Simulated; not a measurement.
## Geometry relaxation, with input and output: SrRu2As2

- system: SrRu2As2 (I4/mmm, 5 atoms in the cell)
- method: DFT r2SCAN, scalar-relativistic, plane waves, PAW, no spin polarisation

The structure derives from a Materials Project entry. It belongs to a series of runs on one base structure; here: the database's cell, atoms relaxed. Figures and captions count atoms from 1; the log counts them from 0 in places.

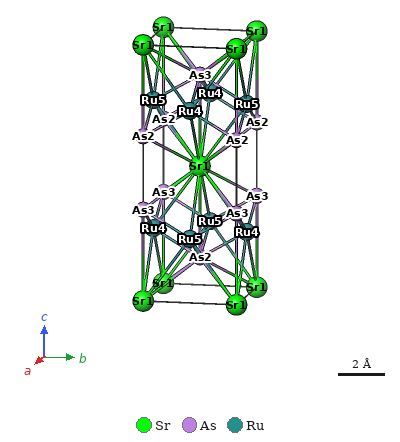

Figure 1. The starting structure (ball-and-stick view of the cell 2 times as large as that of the calculation, set on its symmetry axes, seen slightly off an axis; atoms are numbered from 1 in the order of the input). An atom can appear more than once, as a periodic image.

**Input file**
```yaml
crystal:
  lattice:
    - [-2.0874049957, 2.0874049957, 5.7004824007]
    - [2.0874049957, -2.0874049957, 5.7004824007]
    - [2.0874049957, 2.0874049957, -5.7004824007]
  atoms:
    - { symbol: Sr, position: [0.0, 0.0, 0.0] }
    - { symbol: As, position: [0.64322202, 0.64322202, 0.0] }
    - { symbol: As, position: [0.35677798, 0.35677798, 0.0] }
    - { symbol: Ru, position: [0.25, 0.75, 0.5] }
    - { symbol: Ru, position: [0.75, 0.25, 0.5] }
basis:
  ecutwfc: 500
kpoints:
  mp_grid: { grid: [12, 12, 12] }
hamiltonian:
  xc: r2scan
scf:
  occupations: { method: gaussian, width: 0.1 }
output:
  forces: true
  stress: true
  eigenvalues: true
  write_density: true
  write_potential: true
  elf: true
  volumetric_format: npy
relax:
  adjacent_minimum: "off"
  f_tol: 0.01
  max_steps: 40
```

Hardware: 2 threads of Oxide Virtual Turin-like (Zen 5), 32 GiB of memory available, shared host.

Run as:
```bash
dft run input.yaml --threads 2 --pin off --max-ram 5120MiB --backend cpu --events-out ev --progress --plain --runs-dir out
```

**What the program printed**
```
Warning: output.stress: scf.convergence.dr2_threshold = 1e-7 eV (the SCF's general default) is looser than the 5e-10 eV advised for a printed stress (1e-10 eV for each atom of the cell: 5). What an SCF threshold leaves in a stress goes as its square root, and in the free energy as the threshold itself, and one threshold admits the most on a small cell: of the crystals measured, under no hybrid functional and no lock of the moments, on runs that ended without the residual-converged pass, on stresses that held no estimate of that error, the worst erred by over 100 MPa in a component at 1e-7 eV an atom and by under 5 at 1e-10. Every solve of this run answers to scf.convergence.dr2_threshold, and the tensor of one is reported: a single SCF on the reported geometry and on this run's grids (its basis.xc_grid and basis.ecutrho_ratio typed), with scf.convergence.dr2_threshold at 5e-10 eV or tighter, prints it and tightens no other solve. Else set scf.convergence.dr2_threshold to 5e-10 eV or tighter. The threshold is an SCF's pass mark: one that does not reach it within its budget of iterations ends unconverged, or closes short of it on a stop that the run arms, and scf.convergence.dr2_threshold's page says what that costs each kind of run
Engine: dft, x86_64-unknown-linux-gnu
Pseudopotentials: kind: paw
Pseudopotential: Sr, paw, valence charge 10, recommended cutoff 500 eV (meta_gga), Sr.paw
Pseudopotential: As, paw, valence charge 15, recommended cutoff 500 eV (meta_gga), As.paw
Pseudopotential: Ru, paw, valence charge 16, recommended cutoff 500 eV (meta_gga), Ru.paw
Functional definition: r2SCAN
  parameter k0 = 0.174
  parameter k1 = 0.065
  parameter a1 = 4.9479
  exchange = r2scan_x(k0 = k0, k1 = k1, a1 = a1)
  correlation = r2scan_c
Crystal: 5 atoms, lattice volume = 99.354 Å³
Basis set: ecut = 500 eV, 2509 PW (Γ), exchange–correlation on 192×192×192 points (64 copies of the dense FFT grid, shifted against one another)
Bands: 44, of which v1, the nominal top of the filled ones, is band 36 counted from 1 (35 counted from 0)
Symmetry: 16 space group operations
Space group: I4/mmm (ITA 139), of the structure as read, at distance tolerance 4.6e-5 Å
k-points: 163 of 1728
Non-local potential: Sr, projectors of the file, l = 0: 3, l = 1: 2, l = 2: 2
Non-local potential: As, projectors of the file, l = 0: 2, l = 1: 2, l = 2: 3, l = 3: 1
Non-local potential: Ru, projectors of the file, l = 0: 3, l = 1: 2, l = 2: 2, l = 3: 1
PAW form: soft (Blöchl's): semilocal exchange-correlation on the pseudo side does not see the compensation charge
PAW frozen core: Sr, regenerated for the run's functional (the file was generated under x = pbe(κ = 0.804, μ = 0.2195149727645171), c = pbe(β = 0.06672455060314922))
PAW frozen core: As, regenerated for the run's functional (the file was generated under x = pbe(κ = 0.804, μ = 0.2195149727645171), c = pbe(β = 0.06672455060314922))
PAW frozen core: Ru, regenerated for the run's functional (the file was generated under x = pbe(κ = 0.804, μ = 0.2195149727645171), c = pbe(β = 0.06672455060314922))
PAW one-centre angular grid: Sr, 302 points (default); XC on 160 Gauss nodes
PAW one-centre angular grid: As, 590 points (default); XC on 160 Gauss nodes
PAW one-centre angular grid: Ru, 590 points (default); XC on 160 Gauss nodes
Initial density: superposition of atomic densities (neutral atoms: chi_scale 0, normalization atom), corrected by the library's trained network
Initial wavefunctions: pseudopotential atomic-orbital guess
Functional: x = r2scan, c = r2scan; τ floored in thin density (d = 2e-4 eV/Å³)
SCF iter   1: F=—  HF=-25069.492943 eV  |F-HF|=—  |Δ(HF+E_count)|=         —  Δρ=6.97e-3  dr2=1.10e-1  dr2_τ=2.95e-2  ethr=1.77e-3  ⟨swp⟩=7.8  Hψ=30960  notcnv=0
preconditioner: auto → Kerker (q_TF=auto, 2.586 Å⁻¹)  [metal: Δε(μ)=0.017 eV  Ē_g=10.021 eV  σ=0.100 eV  W_gap=0.10  n_scr=32 (ndim 8)  ℏωp=21.7 eV  f_vac=0.001  D(μ)=1.46/eV (n_scr^D=10)]
SCF iter   2: F=—  HF=-25069.549533 eV  |F-HF|=—  |Δ(HF+E_count)|=   5.66e-2  Δρ=4.16e-3  dr2=3.26e-2  dr2_τ=1.35e-3  ethr=1.52e-4  ⟨swp⟩=2.3  Hψ=11999  notcnv=0  defer=470
SCF iter   3: F=—  HF=-25069.546740 eV  |F-HF|=—  |Δ(HF+E_count)|=   2.79e-3  Δρ=1.81e-3  dr2=1.40e-2  dr2_τ=2.81e-4  ethr=4.52e-5  ⟨swp⟩=1.1  Hψ=6741  notcnv=0  defer=470
SCF iter   4: F=—  HF=-25069.543893 eV  |F-HF|=—  |Δ(HF+E_count)|=   2.85e-3  Δρ=8.46e-4  dr2=1.34e-3  dr2_τ=2.21e-5  ethr=1.95e-5  ⟨swp⟩=2.0  Hψ=8547  notcnv=0  defer=470
SCF iter   5: F=—  HF=-25069.543635 eV  |F-HF|=—  |Δ(HF+E_count)|=   2.58e-4  Δρ=3.86e-4  dr2=2.48e-4  dr2_τ=1.98e-5  ethr=1.86e-6  ⟨swp⟩=2.0  Hψ=11205  notcnv=0  defer=470
SCF iter   6: F=—  HF=-25069.543610 eV  |F-HF|=—  |Δ(HF+E_count)|=   2.51e-5  Δρ=1.52e-4  dr2=3.36e-5  dr2_τ=1.66e-6  ethr=3.45e-7  ⟨swp⟩=2.0  Hψ=11390  notcnv=0  defer=470
SCF iter   7: F=—  HF=-25069.543615 eV  |F-HF|=—  |Δ(HF+E_count)|=   5.00e-6  Δρ=5.19e-5  dr2=6.57e-6  dr2_τ=2.16e-7  ethr=4.67e-8  ⟨swp⟩=2.1  Hψ=12324  notcnv=0  defer=470
SCF iter   8: F=-25069.543615 eV  HF=-25069.543615 eV  |F-HF|=3.68e-7  |Δ(HF+E_count)|=   2.36e-7  Δρ=1.58e-5  dr2=6.79e-7  dr2_τ=8.54e-9  ethr=3.47e-9  ⟨swp⟩=17.3  Hψ=61561  notcnv=0
SCF 1 converged in 8 iterations: F = -25069.543615 eV  dr2 = 6.79e-7
  Residual-converged pass: ⟨swp⟩=1.0  Hψ=7832  notcnv=0  max |occ|·‖R‖ = 7.1e-9 eV (tolerance 1.0e-8 eV)  dr2=6.79e-7  dr2_τ=8.54e-9  dr2_onsite=1.01e-8  max |Δocc| = 2.8e-10
  greatest PAW one-centre occupation: 0.999 electrons in one spin orbital (limit 2), on the As atom at site 2 (counted from 0), in its partial waves of l = 2
relax step   1: F+E_penalty+E_count = -25069.54361462 eV  Δ(F+E_penalty+E_count) = +0.000e0 eV  max|allowed force component| = 4.467e-2 eV/Å  Δτ_max = 0.0000 Å  (8 SCF iters, dr2 threshold 2.50e-6 eV, accepted)
Initial density: handed on by an earlier stage of this run
Initial wavefunctions: those handed on with the density
iter 1 solved again at ethr=3.83e-8 eV; its pass at ethr=3.10e-3 eV (dr2=2.76e-5 eV) is discarded
SCF iter   1: F=—  HF=-25069.543684 eV  |F-HF|=—  |Δ(HF+E_count)|=         —  Δρ=2.42e-4  dr2=2.61e-5  dr2_τ=5.37e-5  ethr=3.83e-8  ⟨swp⟩=2.1  Hψ=20329  notcnv=0  defer=259
preconditioner: auto → Kerker (q_TF=auto, 2.586 Å⁻¹)  [metal: Δε(μ)=0.008 eV  Ē_g=9.986 eV  σ=0.100 eV  W_gap=0.04  n_scr=32 (ndim 8)  ℏωp=21.7 eV  f_vac=0.007  D(μ)=1.49/eV (n_scr^D=10)]
SCF iter   2: F=—  HF=-25069.543730 eV  |F-HF|=—  |Δ(HF+E_count)|=   4.59e-5  Δρ=1.29e-4  dr2=6.94e-6  dr2_τ=2.03e-7  ethr=3.62e-8  ⟨swp⟩=2.0  Hψ=8936  notcnv=0  defer=259
SCF iter   3: F=—  HF=-25069.543731 eV  |F-HF|=—  |Δ(HF+E_count)|=   7.37e-7  Δρ=2.31e-5  dr2=4.45e-7  dr2_τ=1.96e-8  ethr=9.64e-9  ⟨swp⟩=2.0  Hψ=8933  notcnv=0  defer=259
SCF iter   4: F=—  HF=-25069.543731 eV  |F-HF|=—  |Δ(HF+E_count)|=   9.57e-8  Δρ=8.23e-6  dr2=1.46e-7  dr2_τ=1.02e-8  ethr=1.73e-10  ⟨swp⟩=14.9  Hψ=54244  notcnv=0
SCF iter   5: F=-25069.543731 eV  HF=-25069.543731 eV  |F-HF|=1.24e-8  |Δ(HF+E_count)|=   2.89e-8  Δρ=3.95e-6  dr2=2.56e-8  dr2_τ=8.17e-10  ethr=1.73e-10  ⟨swp⟩=9.0  Hψ=46404  notcnv=0
SCF 2 converged in 5 iterations: F = -25069.543731 eV  dr2 = 2.56e-8
relax step   2: F+E_penalty+E_count = -25069.54373088 eV  Δ(F+E_penalty+E_count) = -1.163e-4 eV  max|allowed force component| = 1.375e-2 eV/Å  Δτ_max = 0.0037 Å  (5 SCF iters, dr2 threshold 1.25e-7 eV, accepted)
SCF iter   1: F=—  HF=-25069.543740 eV  |F-HF|=—  |Δ(HF+E_count)|=         —  Δρ=5.73e-5  dr2=1.29e-6  dr2_τ=2.95e-6  ethr=2.00e-8  ⟨swp⟩=3.2  Hψ=16476  notcnv=0
preconditioner: auto → Kerker (q_TF=auto, 2.586 Å⁻¹)  [metal: Δε(μ)=0.007 eV  Ē_g=9.984 eV  σ=0.100 eV  W_gap=0.04  n_scr=32 (ndim 8)  ℏωp=21.7 eV  f_vac=0.007  D(μ)=1.50/eV (n_scr^D=10)]
SCF iter   2: F=—  HF=-25069.543743 eV  |F-HF|=—  |Δ(HF+E_count)|=   2.66e-6  Δρ=3.07e-5  dr2=3.67e-7  dr2_τ=9.91e-9  ethr=1.79e-9  ⟨swp⟩=2.0  Hψ=10718  notcnv=0
SCF iter   3: F=-25069.543743 eV  HF=-25069.543743 eV  |F-HF|=9.56e-9  |Δ(HF+E_count)|=   4.83e-8  Δρ=5.04e-6  dr2=2.78e-8  dr2_τ=9.13e-10  ethr=1.39e-10  ⟨swp⟩=10.5  Hψ=52214  notcnv=0
SCF 3 converged in 3 iterations: F = -25069.543743 eV  dr2 = 2.78e-8
relax step   3: F+E_penalty+E_count = -25069.54374295 eV  Δ(F+E_penalty+E_count) = -1.207e-5 eV  max|allowed force component| = 1.633e-5 eV/Å  Δτ_max = 0.0009 Å  (3 SCF iters, accepted)
iter 1 solved again at ethr=3.89e-11 eV; its pass at ethr=3.10e-3 eV (dr2=2.80e-8 eV) is discarded
SCF iter   1: F=—  HF=-25069.543743 eV  |F-HF|=—  |Δ(HF+E_count)|=         —  Δρ=5.04e-6  dr2=2.78e-8  dr2_τ=9.13e-10  ethr=3.89e-11  ⟨swp⟩=1.0  Hψ=21825  notcnv=0
SCF iter   2: F=-25069.543743 eV  HF=-25069.543743 eV  |F-HF|=2.00e-9  |Δ(HF+E_count)|=   2.54e-9  Δρ=3.16e-6  dr2=1.05e-8  dr2_τ=2.47e-10  ethr=3.86e-11  ⟨swp⟩=8.0  Hψ=40320  notcnv=0
SCF 4 converged in 2 iterations: F = -25069.543743 eV  dr2 = 1.05e-8
```

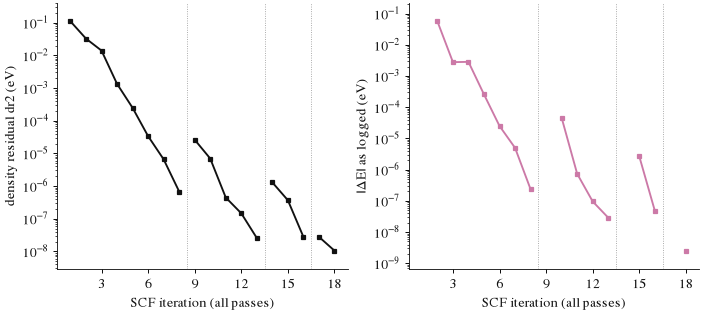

Figure 2. Convergence of the self-consistent field: density residual dr2 and size of the energy change against the SCF iteration. Dotted lines part the SCF passes that the log prints in full.

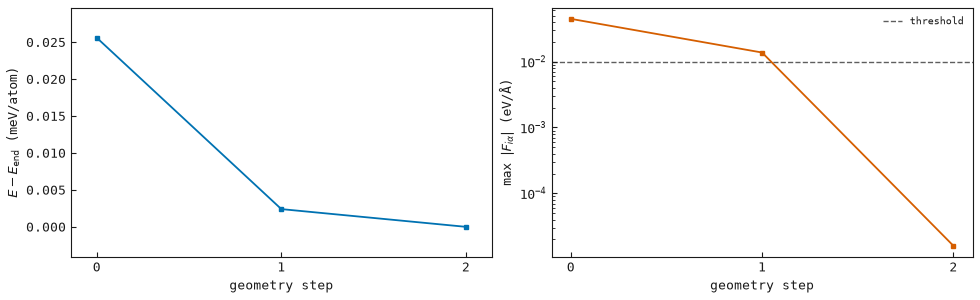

Figure 3. Progress of the relaxation, step by step (the first geometry is step 0 here and step 1 in the log). No atom moves by more than 0.005 Å. The cell doesn't change. The space group stays I4/mmm (No. 139). Over 2 geometry steps the energy falls by next to nothing (0.0 meV per atom). Largest force component: 0.045 eV/Å at the start, under 0.0001 eV/Å at the end. (Atoms are counted from 1 in the order of the input.)

```
SCF converged after 2 iterations
Free energy (F): -25069.543743 eV
Harris-Foulkes:  -25069.543743 eV  (|F-HF|=2.00e-9)
Internal energy: -25069.536266 eV  (E = F + TS)
E sigma→0 (E₀):  -25069.540004 eV
Entropy (-TS):   -0.007477 eV (-1.495 meV/atom)
Fermi energy:    14.055065 eV
--- Per-component energies (eV) ---
  E_band       = -849.343411
  E_kinetic    = 1489.532169
  E_local      = -8699.370189  (includes V_loc(G=0)·N_el)
  E_nonlocal   = -445.969909
  E_hartree    = 3850.215009
  E_xc         = -682.451347
  E_vxc        = -883.586961  (∫ρ·V_xc dr)
  E_paw        = -13374.311319  (= ΣΔE_a)
  E_vpaw       = -66.733347  (= ΣTr[D̂ρ^β])
  E_aug_tail   = 0.000167  (compensation charges beyond the density's cutoff)
  E_vtau       = 56.353909  (kinetic-family band-sum trace: ∫τ·v_τ [+ j·A + Jᵃ·Aᵃ] dr)
  E_ewald      = -7203.498082
  E_core_change = -3.682763  (= ΣΔE_core)
  E_smearing   = -0.007477  (= −TS)
  E_closure    = 0.000000  (closes the sum)
  Σ components = -25069.543743   (vs F -25069.543743, Δ=0.00e0)
--- Forces (eV/Å), atoms counted from 1 ---
  atom   1  Sr     0.00000000     0.00000000     0.00000000
  atom   2  As     0.00000000     0.00000000    -0.00001997
  atom   3  As     0.00000000     0.00000000     0.00001997
  atom   4  Ru    -0.00000000     0.00000000     0.00000000
  atom   5  Ru     0.00000000     0.00000000     0.00000000
  max |Σ_I F_I| component: 5.64e-18 eV/Å
--- Stress (GPa, compression-positive) ---
       -0.311435      -0.000000       0.000000
       -0.000000      -0.311435       0.000000
        0.000000       0.000000       0.095140
  P = ⅓ Tr σ = -0.1759 GPa (-1.759 kbar)
--- Band table (eV; the first three rows and the last of 163) ---
  k-point 0: bands = ["-60.4128", "-60.3708", "-29.8792", "-29.8792", "-29.6492", "-29.6492", "-29.5863", "-29.5320", "-22.9798", "-22.5351", "-22.5351", "-22.5339", "-22.5291", "-22.5291", "-22.5284", "-22.5240", "-22.5184", "-22.5139", "-22.5116", "-4.3871", "-4.3871", "-4.3501", "0.8645", "2.3941", "7.8418", "9.1348", "9.1348", "9.5188", "10.0825", "10.7920", "10.7920", "12.8468", "13.1348", "13.6819", "13.8993", "13.8993", "15.1549", "15.2687", "16.5020", "17.0140", "17.0140", "18.7112", "19.0022", "19.2401"]
  k-point 1: bands = ["-60.4114", "-60.3721", "-29.8814", "-29.8625", "-29.6671", "-29.6477", "-29.5842", "-29.5335", "-22.9789", "-22.5356", "-22.5354", "-22.5339", "-22.5312", "-22.5298", "-22.5264", "-22.5240", "-22.5185", "-22.5138", "-22.5115", "-4.4019", "-4.3957", "-4.3463", "0.9582", "2.4066", "7.9584", "8.9726", "9.2061", "9.5613", "10.2098", "10.5802", "10.8418", "12.7881", "13.1299", "13.5117", "13.6933", "13.7405", "15.0384", "15.3462", "16.2358", "17.0370", "17.3512", "18.6286", "19.2017", "19.3377"]
  k-point 2: bands = ["-60.4075", "-60.3759", "-29.8874", "-29.8167", "-29.7157", "-29.6435", "-29.5785", "-29.5378", "-22.9766", "-22.5368", "-22.5362", "-22.5339", "-22.5338", "-22.5315", "-22.5244", "-22.5243", "-22.5188", "-22.5132", "-22.5115", "-4.4376", "-4.4193", "-4.3362", "1.2076", "2.4428", "8.1744", "8.7550", "9.4025", "9.7054", "10.0086", "10.5043", "10.9425", "12.6545", "13.0240", "13.1326", "13.2751", "13.3565", "14.8182", "15.4798", "15.6669", "17.4974", "18.0745", "18.0923", "18.7846", "19.4238"]
  k-point 162: bands = ["-60.4128", "-60.3708", "-29.8792", "-29.8792", "-29.6492", "-29.6492", "-29.5864", "-29.5320", "-22.9792", "-22.5330", "-22.5330", "-22.5315", "-22.5312", "-22.5312", "-22.5286", "-22.5263", "-22.5182", "-22.5138", "-22.5118", "-4.3856", "-4.3856", "-4.3810", "1.4309", "1.7695", "7.9048", "9.1173", "9.1173", "9.5174", "10.0916", "10.6561", "10.6561", "12.3080", "13.6903", "14.1631", "14.1631", "14.4588", "14.9310", "15.2687", "16.5724", "17.8635", "17.8725", "17.8725", "18.7819", "19.4213"]
--- Relaxed structure (3 steps of the walk, 3 accepted, 0 SCFs on fresh bases) ---
  F+E_penalty+E_count = -25069.54374295 eV   max|allowed force component| = 1.633e-5 eV/Å
  atoms:
    - { symbol: Sr, position: [-7.607792437723291e-21, -7.607792437723288e-21, 2.9553413764091455e-36] }
    - { symbol: As, position: [0.6434724909602428, 0.6434724909602428, -1.1442937646462242e-36] }
    - { symbol: As, position: [0.356527509039757, 0.356527509039757, 2.0723430383356814e-37] }
    - { symbol: Ru, position: [0.24999999999999997, 0.75, 0.5] }
    - { symbol: Ru, position: [0.75, 0.24999999999999997, 0.5] }
```

**Trajectory as extended XYZ (Å, eV, eV/Å), 3 frames, from step=1 to step=3**
```
5
Lattice="-2.0874 2.0874 5.7005 2.0874 -2.0874 5.7005 2.0874 2.0874 -5.7005" Properties=species:S:1:pos:R:3:forces:R:3 step=1 energy=-25069.54361
Sr    0.0000    0.0000    0.0000    0.0000   0.0000   0.0000
As    0.0000    0.0000    7.3334    0.0000   0.0000   0.0447
As    0.0000    0.0000    4.0676    0.0000   0.0000  -0.0447
Ru    2.0874    0.0000    2.8502    0.0000   0.0000   0.0000
Ru    0.0000    2.0874    2.8502    0.0000   0.0000   0.0000
5
Lattice="-2.0874 2.0874 5.7005 2.0874 -2.0874 5.7005 2.0874 2.0874 -5.7005" Properties=species:S:1:pos:R:3:forces:R:3 step=2 energy=-25069.54373
Sr    0.0000    0.0000    0.0000    0.0000   0.0000   0.0000
As    0.0000    0.0000    7.3371    0.0000   0.0000  -0.0138
As    0.0000    0.0000    4.0639    0.0000   0.0000   0.0138
Ru    2.0874    0.0000    2.8502    0.0000   0.0000   0.0000
Ru    0.0000    2.0874    2.8502    0.0000   0.0000   0.0000
5
Lattice="-2.0874 2.0874 5.7005 2.0874 -2.0874 5.7005 2.0874 2.0874 -5.7005" Properties=species:S:1:pos:R:3:forces:R:3 step=3 energy=-25069.54374
Sr    0.0000    0.0000    0.0000    0.0000   0.0000   0.0000
As    0.0000    0.0000    7.3362    0.0000   0.0000   0.0000
As    0.0000    0.0000    4.0648    0.0000   0.0000   0.0000
Ru    2.0874    0.0000    2.8502    0.0000   0.0000   0.0000
Ru    0.0000    2.0874    2.8502    0.0000   0.0000   0.0000
```

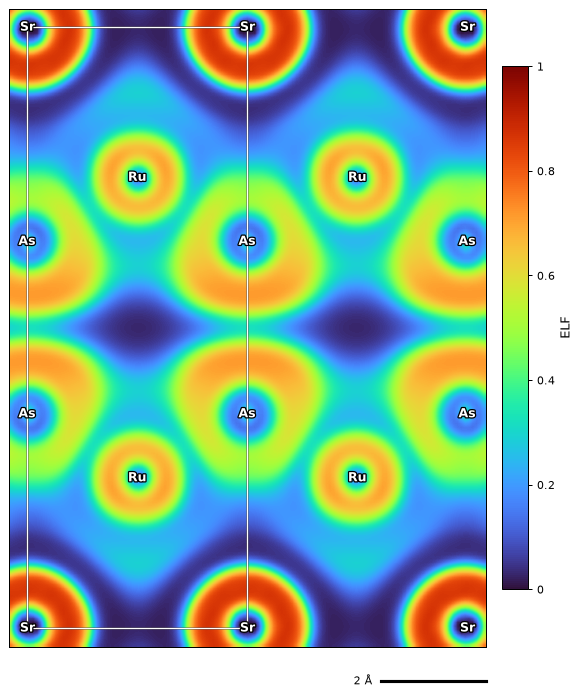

Figure 4. Electron localisation function on the (100) plane of the conventional cell. The section cuts through Sr, As and Ru sites. As–Ru (2.42 Å): the ELF is about 0.40 at the midpoint. Sr–Ru (3.53 Å): the ELF is about 0.15 at the midpoint (no localised pair between them). The strong features right at Sr and Ru lie inside the PAW spheres (semicore, d or f shells) and say nothing about bonding. In a PAW calculation such maps are meaningful between the atoms, not at the nuclei.

**Key numbers**

| quantity | value |
| --- | --- |
| outcome | converged |
| space group (tolerance 0.01 Å) | I4/mmm (139) |
| electrons treated | 72 |
| free energy | −25069.5437 eV |
| Fermi energy | 14.055 eV |
| gap on the k-point mesh | none (metallic) |
| pressure | −0.18 GPa |
| final volume | 99.35 Å³ |
| largest force (length of the vector) at the end | under 0.001 eV/Å |
| final cell | a = 6.420 Å, b = 6.420 Å, c = 6.420 Å, α = 142.05°, β = 142.05°, γ = 54.76° |
| wall time | 2.3 min (CPU time 4.5 min) |
| peak memory | 1.7 GiB |

Warnings of the run: the SCF threshold is looser than advised for the printed stress.
